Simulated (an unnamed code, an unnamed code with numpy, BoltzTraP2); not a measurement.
## Sr2HN: Seebeck coefficient, 600 K against p-type doping, fitted and tested on a withheld row

System: Sr2HN, 2 Sr, 1 H and 1 N in the cell, space group R-3m. Cell as run: a = 6.611, b = 6.611, c = 6.611 Å, angles 33.1, 33.1, 33.1°, 4 atoms. From the study “Sr2HN: band edges, effective masses and transport”.

Method: DFT PBEsol, scalar-relativistic, plane waves, PAW (unnamed code). Settings shared by all rows: cutoff 420 eV. Semilocal functionals usually give gaps that are too small, and light masses that are too light along with them. Spin–orbit coupling is left out, which can shift and split bands of the heavier elements.

Boltzmann transport in rigid bands with a constant relaxation time, without phonon drag. Mean of the diagonal.

Computed values, one withheld:

| p-type doping (cm⁻³) | Seebeck coefficient, 600 K (μV/K) |
| --- | --- |
| 1.000e17 | 1117.4 |
| 1.000e18 | 919.0 |
| 3.000e18 | 824.3 |
| 1.000e19 | ? |
| 3.000e19 | 625.9 |
| 1.000e20 | 522.2 |
| 3.000e20 | 427.6 |
| 1.000e21 | 324.3 |

Q: Fit the rows given and predict the Seebeck coefficient, 600 K at p-type doping = 1.000e19 cm⁻³.

**Law.** For a non-degenerate semiconductor the Seebeck coefficient moves by (k/e) ln 10 = 198 μV/K for each decade of carriers, a straight line in log10 n. Only rows with |S| over 200 μV/K (a picked bound, near the onset of degeneracy) and past any maximum of |S| are used. In symbols, S = c0 + c1 log10 n, with Seebeck coefficient, 600 K in μV/K.

**Fit.** Least squares on 7 rows: the means are 19.2044 for log10 n and 680.1 for the value; the sums about the means are Sxx = 12.39 and Sxy = -2457.21. So c1 = Sxy/Sxx = -198.321 and c0 = 680.1 − c1 × 19.2044 = 4488.75.

| p-type doping (cm⁻³) | log10 n | computed | fit | computed − fit |
| --- | --- | --- | --- | --- |
| 1.000e17 | 17 | 1117.4 | 1117.29 | 0.11 |
| 1.000e18 | 18 | 919.0 | 918.97 | 0.03 |
| 3.000e18 | 18.477 | 824.3 | 824.37 | -0.07 |
| 3.000e19 | 19.477 | 625.9 | 626.05 | -0.15 |
| 1.000e20 | 20 | 522.2 | 522.33 | -0.13 |
| 3.000e20 | 20.477 | 427.6 | 427.73 | -0.13 |
| 1.000e21 | 21 | 324.3 | 324.01 | 0.29 |

The slope is -198 μV/K a decade, 100 % of the non-degenerate 198.

**Prediction.** At p-type doping = 1.000e19 cm⁻³, log10 n = 19, so the law predicts 720.65 μV/K. The computed value is 720.5 μV/K, 0.15 below the prediction (under 0.1 % of it). The row lies between fitted rows, so this is an interpolation. The miss is about equal to the rms residual of the fit, 0.15.

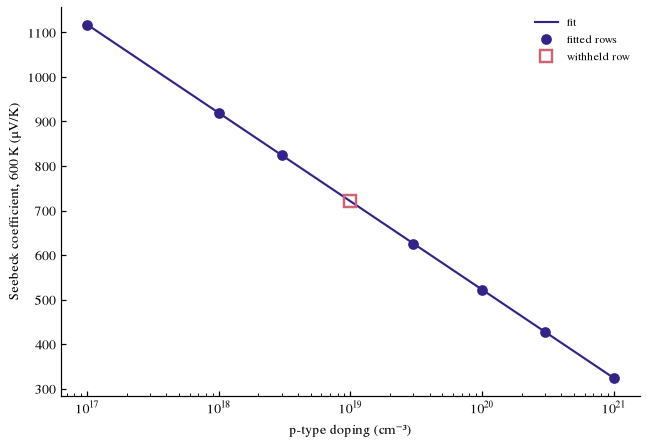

The rows, the fitted law and the withheld row.

Measured cost of this study's runs, whether or not they are used above (unnamed code, PBEsol, Sr2HN, 4 atoms, cutoff 420 eV), all on 2 threads of Arm Neoverse V2, shared host:

| run | k-mesh | dense mesh | runs | wall time |
| --- | --- | --- | --- | --- |
| SCF | 6×6×6 | – | 1 | 1.2 s |
| cell relaxation | 9×9×9 | – | 2 | 6.4 to 27 s each |
| SCF, dense-mesh levels and bands, from a saved state | 9×9×9 | 18×18×18 | 1 | 18 s |
| SCF and states at listed k-points, from a saved state | 9×9×9 | – | 3 | 3.7 to 8.5 s each |

[Hosts, paths, dates, database ids (printed as entryN), source tags and the programs' standing remarks are cut or masked in the printed files.]
